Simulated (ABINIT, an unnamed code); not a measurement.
Two runs on CaC2 (R-3m).

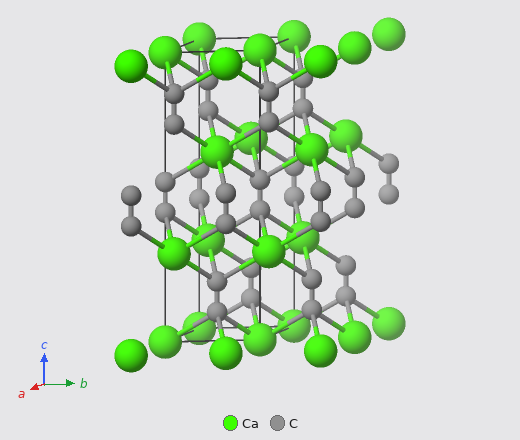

The structure (calcium green, carbon grey). Bonds to atoms that aren't drawn are left out. 2×2×1 conventional cells are drawn. Some periodic images of atoms are drawn too.

```xyz
3
Lattice="1.9444 1.1226 3.9539 -1.9444 1.1226 3.9539 0.0000 -2.2452 3.9539" Properties=species:S:1:pos:R:3 pbc="T T T"
Ca    0.0000    0.0000    0.0000
C     0.0000    0.0000    6.5585
C     0.0000    0.0000    5.3032
```

The cell and positions are those that the Materials Project relaxed with its own functionals (PBE, PBE+U or r2SCAN), kept fixed.

The first (ABINIT, G0W0 on PBEsol, norm-conserving files, 4×4×4 mesh, 56 bands, screening to 114.3 eV, Godby-Needs plasmon pole) moved the gap on the mesh from 2.59 eV to 4.57 eV.

**Question.** What gap does the second give (ABINIT, G0W0 on PBEsol, norm-conserving files, 4×4×4 mesh, 56 bands, screening to 114.3 eV, contour deformation)?

4.54 eV, that is −0.03 eV from the first. These two treatments agree here; that need not hold for other pole counts or grids.

In the G0W0 run levels were corrected at 3 k points alone, so a gap called «on the mesh» is the least over those, and an edge elsewhere would be missed.

Measured cost of this study's runs, whether or not they are used above (ABINIT, PBEsol, CaC2, 3 atoms, cutoff 37 Ha), all on 4 MPI ranks of Arm Neoverse N1, shared host:

| run | k-mesh | bands | screening cutoff | frequencies | wall time |
| --- | --- | --- | --- | --- | --- |
| SCF | 6×6×6 | – | – | – | 28 s |
| states at fixed density | 4×4×4 | 134 | – | – | 3.8 min |
| screening | 4×4×4 | 56 | 4.2 Ha | plasmon pole | 43 s |
| G0W0 self-energy | 4×4×4 | 56 | 4.2 Ha | plasmon pole | 12 s |
| screening | 4×4×4 | 56 | 4.2 Ha | – | 52 s |
| G0W0 self-energy | 4×4×4 | 56 | 4.2 Ha | contour deformation | 9.3 s |

Each time is that of one step. Some steps read the files of earlier runs, which need not all be listed here.

[Paths, hosts, dates, memory and timing lines, banners, echoed tables and standing remarks are left out of the program output.]

[Logs are printed without paths, hosts, clocks, repeated set-up lines and the standing remarks that a program may print on its own settings, such as how far it seeks lower states.]

[Runs of the session that timed out or met a known fault of the program may be left out.]

[Hosts, paths, dates, database ids (printed as entryN), source tags and the programs' standing remarks are cut or masked in the printed files.]

[G0W0 gaps are taken among the corrected bands and points alone; a level outside them can change the order at an edge.]

[Where the unnamed code stands beside ABINIT at settings called matched, ABINIT's density can come from a denser mesh and the files from another edition; pairs whose starting gaps differed by over 0.03 eV were left out, so agreement reads better than it is.]
